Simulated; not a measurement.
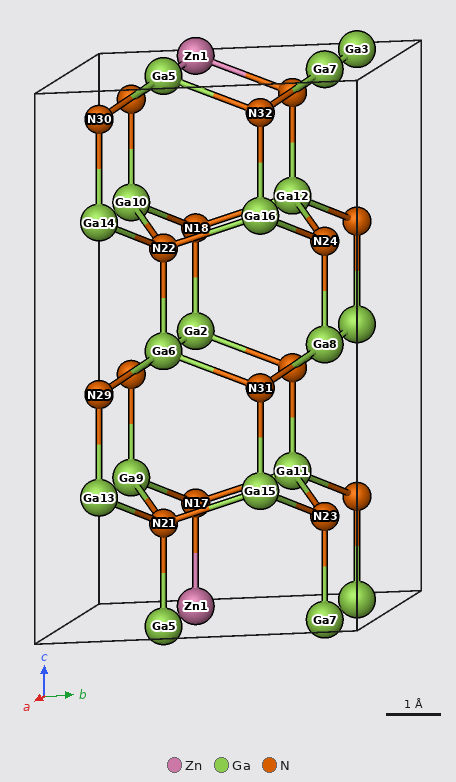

Fig. 1: The structure as given in the input (ball-and-stick view of the cell of the calculation, seen slightly off an axis; atoms are numbered from 1 in the order of the input). An atom can appear more than once, as a periodic image.

**Field-gradient calculation, with input and output: ZnGa15N16 (part 1 of 3)**

The run: field-gradient calculation of ZnGa15N16 (defect cell, 32 atoms in the cell). Method and program: DFT, PBE, plane waves, PAW, no spin polarisation.

The structure derives from an entry of the Crystallography Open Database. Figures and captions count atoms from 1; the log counts them from 0 in places.

**Input file**
```yaml
crystal:
  lattice:
    - [6.36, 0.0, 0.0]
    - [-3.18, 5.507921568, 0.0]
    - [0.0, 0.0, 10.332]
  atoms:
    - { symbol: Zn, position: [0.1666666666, 0.3333333334, 0.0] }
    - { symbol: Ga, position: [0.1666666666, 0.3333333334, 0.5] }
    - { symbol: Ga, position: [0.1666666666, 0.8333333334, 0.0] }
    - { symbol: Ga, position: [0.1666666666, 0.8333333334, 0.5] }
    - { symbol: Ga, position: [0.6666666666, 0.3333333334, 0.0] }
    - { symbol: Ga, position: [0.6666666666, 0.3333333334, 0.5] }
    - { symbol: Ga, position: [0.6666666666, 0.8333333334, 0.0] }
    - { symbol: Ga, position: [0.6666666666, 0.8333333334, 0.5] }
    - { symbol: Ga, position: [0.3333333334, 0.1666666666, 0.25] }
    - { symbol: Ga, position: [0.3333333334, 0.1666666666, 0.75] }
    - { symbol: Ga, position: [0.3333333334, 0.6666666666, 0.25] }
    - { symbol: Ga, position: [0.3333333334, 0.6666666666, 0.75] }
    - { symbol: Ga, position: [0.8333333334, 0.1666666666, 0.25] }
    - { symbol: Ga, position: [0.8333333334, 0.1666666666, 0.75] }
    - { symbol: Ga, position: [0.8333333334, 0.6666666666, 0.25] }
    - { symbol: Ga, position: [0.8333333334, 0.6666666666, 0.75] }
    - { symbol: "N", position: [0.1666666666, 0.3333333334, 0.1875] }
    - { symbol: "N", position: [0.1666666666, 0.3333333334, 0.6875] }
    - { symbol: "N", position: [0.1666666666, 0.8333333334, 0.1875] }
    - { symbol: "N", position: [0.1666666666, 0.8333333334, 0.6875] }
    - { symbol: "N", position: [0.6666666666, 0.3333333334, 0.1875] }
    - { symbol: "N", position: [0.6666666666, 0.3333333334, 0.6875] }
    - { symbol: "N", position: [0.6666666666, 0.8333333334, 0.1875] }
    - { symbol: "N", position: [0.6666666666, 0.8333333334, 0.6875] }
    - { symbol: "N", position: [0.3333333334, 0.1666666666, 0.4375] }
    - { symbol: "N", position: [0.3333333334, 0.1666666666, 0.9375] }
    - { symbol: "N", position: [0.3333333334, 0.6666666666, 0.4375] }
    - { symbol: "N", position: [0.3333333334, 0.6666666666, 0.9375] }
    - { symbol: "N", position: [0.8333333334, 0.1666666666, 0.4375] }
    - { symbol: "N", position: [0.8333333334, 0.1666666666, 0.9375] }
    - { symbol: "N", position: [0.8333333334, 0.6666666666, 0.4375] }
    - { symbol: "N", position: [0.8333333334, 0.6666666666, 0.9375] }
kpoints:
  mp_grid: { grid: [4, 4, 2], shift: [0.5, 0.5, 0.5] }
scf:
  occupations: { method: fermi_dirac, width: 0.01 }
hamiltonian:
  xc: pbe
  pseudopotentials: { kind: paw }
output:
  forces: true
  stress: true
  populations: true
  efg:
    quadrupole_moments_barn: { Zn: 0.122, Ga: 0.107, "N": 0.02044 }
    contact_densities: true
  write_density: true
  write_potential: true
  elf: true
  volumetric_format: npy
```

Hardware: 4 threads of Intel Xeon (Granite Rapids), 16 GiB of memory available, shared host.

Launch command:
```bash
dft run input.yaml --threads 4 --pin off --max-ram 8192MiB --backend cpu --events-out ev --progress --plain --runs-dir out
```

**Log**
```
Warning: crystal.symmetry: narrowed to the stabiliser of the k-point mesh — unitary ops 6 → 2; excluded 4 operations that carry a point of the 4×4×2 mesh (shift [0.5, 0.5, 0.5]) off the mesh (the run samples exactly the mesh kpoints.mp_grid names, as under crystal.symmetry.detect: false, and its converged state has the mesh's symmetry, not the crystal's; ε∞, the Born charges and the force constants of a linear response (`dielectric:` by the response, `phonons.method: dfpt`) are averaged over those of the crystal's operations that the state keeps within a tolerance, where `mesh_tensors`, `unaveraged_element` or `gamma_mean_max_change_ev_ang2` stands beside them; a row that `dielectric.field_direction` solves alone is averaged likewise, with nothing beside; a Γ-centred mesh of equal divisions is mapped onto itself by every operation and keeps the whole group, as does a half-shifted one under kpoints.further_shifts: images)
Engine: dft, x86_64-unknown-linux-gnu
Pseudopotentials: kind: paw
Pseudopotential: Zn, paw, valence charge 12, recommended cutoff 420 eV (normal), Zn.paw
Pseudopotential: Ga, paw, valence charge 13, recommended cutoff 420 eV (normal), Ga.paw
Pseudopotential: N, paw, valence charge 5, recommended cutoff 420 eV (normal), N.paw
Functional definition: PBE
  parameter kappa = 0.804
  parameter beta = 0.06672455060314922
  exchange = pbe_x(kappa = kappa, mu = beta*pi^2/3)
  correlation = pbe_c(beta = beta)
Crystal: 32 atoms, lattice volume = 361.934 Å³
Basis set: ecut = 420 eV, 7067 PW (Γ), exchange–correlation on 90×90×144 points (8 copies of the dense FFT grid, shifted against one another)
Bands: 176, of which v1, the nominal top of the filled ones, is band 144 counted from 1 (143 counted from 0)
Symmetry: 2 space group operations
k-points: 10 of 32 (time reversal used)
Non-local potential: Zn, projectors of the file, l = 0: 2, l = 1: 2, l = 2: 3, l = 3: 1
Non-local potential: Ga, projectors of the file, l = 0: 2, l = 1: 2, l = 2: 3, l = 3: 1
Non-local potential: N, projectors of the file, l = 0: 2, l = 1: 2, l = 2: 1
PAW form: soft (Blöchl's): semilocal exchange-correlation on the pseudo side does not see the compensation charge
PAW one-centre angular grid: Zn, 590 points (default); XC on 64 Gauss nodes
PAW one-centre angular grid: Ga, 590 points (default); XC on 64 Gauss nodes
PAW one-centre angular grid: N, 110 points (default); XC on 64 Gauss nodes
Initial density: superposition of atomic densities (neutral atoms: chi_scale 0, normalization atom), corrected by the library's trained network
Initial wavefunctions: pseudopotential atomic-orbital guess
Functional: x = pbe(κ = 0.804, μ = 0.2195149727645171), c = pbe(β = 0.06672455060314922)
SCF iter   1: F=—  HF=-66220.096193 eV  |F-HF|=—  |Δ(HF+E_count)|=         —  Δρ=9.57e-3  dr2=1.02e0  ethr=1.77e-3  ⟨swp⟩=6.0  Hψ=6446  notcnv=0  defer=1
preconditioner: auto → Kerker (q_TF=auto, 2.625 Å⁻¹)  [metal: Δε(μ)=0.012 eV  Ē_g=16.360 eV  σ=0.010 eV  W_gap=0.28  n_scr=110 (ndim 8)  ℏωp=33.1 eV  f_vac=0.008  D(μ)=14.81/eV (n_scr^D=134)]
SCF iter   2: F=—  HF=-66220.014339 eV  |F-HF|=—  |Δ(HF+E_count)|=   8.19e-2  Δρ=4.58e-3  dr2=5.17e-1  ethr=3.56e-4  ⟨swp⟩=1.3  Hψ=2033  notcnv=0  defer=170
SCF iter   3: F=—  HF=-66219.959692 eV  |F-HF|=—  |Δ(HF+E_count)|=   5.46e-2  Δρ=2.91e-3  dr2=1.90e-1  ethr=1.80e-4  ⟨swp⟩=2.0  Hψ=1983  notcnv=0  defer=262
SCF iter   4: F=—  HF=-66219.936049 eV  |F-HF|=—  |Δ(HF+E_count)|=   2.36e-2  Δρ=2.08e-3  dr2=6.40e-2  ethr=6.62e-5  ⟨swp⟩=2.0  Hψ=2225  notcnv=0  defer=271
SCF iter   5: F=—  HF=-66219.924910 eV  |F-HF|=—  |Δ(HF+E_count)|=   1.11e-2  Δρ=8.60e-4  dr2=2.02e-2  ethr=2.23e-5  ⟨swp⟩=2.0  Hψ=2345  notcnv=0  defer=271
SCF iter   6: F=—  HF=-66219.923315 eV  |F-HF|=—  |Δ(HF+E_count)|=   1.59e-3  Δρ=1.07e-3  dr2=9.40e-3  ethr=7.03e-6  ⟨swp⟩=2.0  Hψ=1871  notcnv=0  defer=271
SCF iter   7: F=—  HF=-66219.922483 eV  |F-HF|=—  |Δ(HF+E_count)|=   8.32e-4  Δρ=4.68e-4  dr2=2.25e-3  ethr=3.28e-6  ⟨swp⟩=2.0  Hψ=2260  notcnv=0  defer=271
SCF iter   8: F=—  HF=-66219.922237 eV  |F-HF|=—  |Δ(HF+E_count)|=   2.46e-4  Δρ=4.54e-4  dr2=2.23e-3  ethr=7.84e-7  ⟨swp⟩=2.0  Hψ=2393  notcnv=0  defer=271
SCF iter   9: F=—  HF=-66219.922002 eV  |F-HF|=—  |Δ(HF+E_count)|=   2.34e-4  Δρ=1.27e-4  dr2=2.03e-4  ethr=7.77e-7  ⟨swp⟩=2.0  Hψ=1570  notcnv=0  defer=271
SCF iter  10: F=—  HF=-66219.921976 eV  |F-HF|=—  |Δ(HF+E_count)|=   2.64e-5  Δρ=5.31e-5  dr2=2.97e-5  ethr=7.07e-8  ⟨swp⟩=3.0  Hψ=3079  notcnv=0  defer=271
SCF iter  11: F=—  HF=-66219.921852 eV  |F-HF|=—  |Δ(HF+E_count)|=   1.24e-4  Δρ=2.09e-5  dr2=3.01e-6  ethr=1.04e-8  ⟨swp⟩=2.0  Hψ=3029  notcnv=0  defer=271
SCF iter  12: F=—  HF=-66219.921851 eV  |F-HF|=—  |Δ(HF+E_count)|=   9.50e-7  Δρ=1.27e-5  dr2=1.39e-6  ethr=1.05e-9  ⟨swp⟩=2.0  Hψ=2910  notcnv=0  defer=271
SCF iter  13: F=—  HF=-66219.921850 eV  |F-HF|=—  |Δ(HF+E_count)|=   1.47e-7  Δρ=5.68e-6  dr2=5.25e-7  ethr=4.83e-10  ⟨swp⟩=2.5  Hψ=3047  notcnv=0  defer=271
SCF iter  14: F=—  HF=-66219.921850 eV  |F-HF|=—  |Δ(HF+E_count)|=   2.92e-8  Δρ=4.68e-6  dr2=2.00e-7  ethr=1.83e-10  ⟨swp⟩=2.0  Hψ=2002  notcnv=0  defer=271
SCF iter  15: F=-66219.921850 eV  HF=-66219.921850 eV  |F-HF|=9.52e-8  |Δ(HF+E_count)|=   2.53e-8  Δρ=1.60e-6  dr2=9.76e-8  ethr=3.48e-11  ⟨swp⟩=14.4  Hψ=12272  notcnv=0
SCF 1 converged in 15 iterations: F = -66219.921850 eV  dr2 = 9.76e-8
  greatest PAW one-centre occupation: 0.995 electrons in one spin orbital (limit 2), on the Ga atom at site 6 (counted from 0), in its partial waves of l = 2
```

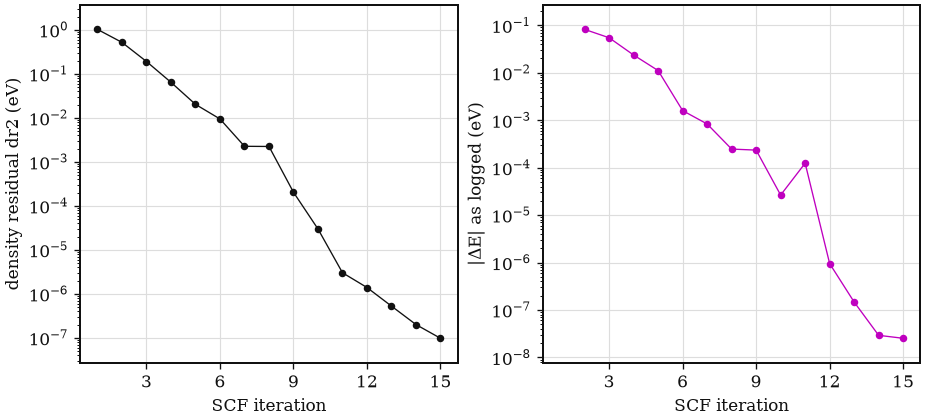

Fig. 2: Convergence of the self-consistent field: density residual dr2 and size of the energy change against the SCF iteration. The residual falls at every step.

```
SCF converged after 15 iterations
Free energy (F): -66219.921850 eV
Harris-Foulkes:  -66219.921850 eV  (|F-HF|=9.52e-8)
Internal energy: -66219.916399 eV  (E = F + TS)
E sigma→0 (E₀):  -66219.919125 eV
Entropy (-TS):   -0.005451 eV (-0.170 meV/atom)
Fermi energy:    9.695338 eV
--- Per-component energies (eV) ---
  E_band       = 3.565631
  E_kinetic    = 3974.767205
  E_local      = -30990.390961  (includes V_loc(G=0)·N_el)
  E_nonlocal   = 7774.585900
  E_hartree    = 14178.852502
  E_xc         = -2132.255474
  E_vxc        = -2144.474643  (∫ρ·V_xc dr)
  E_paw        = -33756.214588  (= ΣΔE_a)
  E_vpaw       = -6968.623649  (= ΣTr[D̂ρ^β])
  E_aug_tail   = 0.000171  (compensation charges beyond the density's cutoff)
  E_ewald      = -25269.261154
  E_smearing   = -0.005451  (= −TS)
  E_closure    = -0.000000  (closes the sum)
  Σ components = -66219.921850   (vs F -66219.921850, Δ=0.00e0)
--- Forces (eV/Å), atoms counted from 1 ---
  atom   1  Zn    -0.02180956     0.01259176     0.13049801
  atom   2  Ga     0.00007211    -0.00004163    -0.23762877
  atom   3  Ga     0.11484765     0.09377059    -0.13262378
  atom   4  Ga     0.01204252     0.00846300    -0.15660808
  atom   5  Ga    -0.02378389    -0.14634628    -0.13262378
  atom   6  Ga    -0.00130791    -0.01466063    -0.15660808
  atom   7  Ga    -0.14627688     0.08445300    -0.13320423
  atom   8  Ga    -0.01339733     0.00773495    -0.15377421
  atom   9  Ga    -0.29312783     0.16923743    -0.30681745
  atom  10  Ga     0.00157072    -0.00090686     0.16901271
  atom  11  Ga     0.00304483    -0.35331677    -0.30439833
  atom  12  Ga     0.00182912     0.00225095     0.16850634
  atom  13  Ga     0.30750371     0.17402148    -0.30439833
  atom  14  Ga    -0.00103482    -0.00270954     0.16850634
  atom  15  Ga     0.00668320    -0.00385855    -0.17195513
  atom  16  Ga     0.00024712    -0.00014268    -0.12669200
  atom  17  N     -0.00431637     0.00249206     1.02372815
  atom  18  N      0.00165141    -0.00095344     0.01262474
  atom  19  N     -0.01959672    -0.00742915     0.15143642
  atom  20  N     -0.05161609    -0.03178864     0.04592903
  atom  21  N     -0.00336452     0.02068583     0.15143642
  atom  22  N      0.00172172     0.06059517     0.04592903
  atom  23  N      0.01705453    -0.00984644     0.15012352
  atom  24  N      0.05671638    -0.03274522     0.04205937
  atom  25  N      0.06225940    -0.03594548     0.25264476
  atom  26  N      0.70892157    -0.40929606    -0.31753345
  atom  27  N     -0.00177936     0.07329761     0.25198945
  atom  28  N      0.01809805     0.78913761    -0.31609519
  atom  29  N     -0.06436727    -0.03510784     0.25198945
  atom  30  N     -0.67436419    -0.41024217    -0.31609519
  atom  31  N      0.00054338    -0.00031372     0.14775432
  atom  32  N      0.00533552    -0.00308046     0.10286783
  max |Σ_I F_I| component: 2.01e-5 eV/Å
--- Stress (GPa, compression-positive) ---
        6.683083       0.002656      -0.018961
        0.002656       6.686150       0.010947
       -0.018961       0.010947       9.547268
  P = ⅓ Tr σ = 7.6388 GPa (76.388 kbar)
```
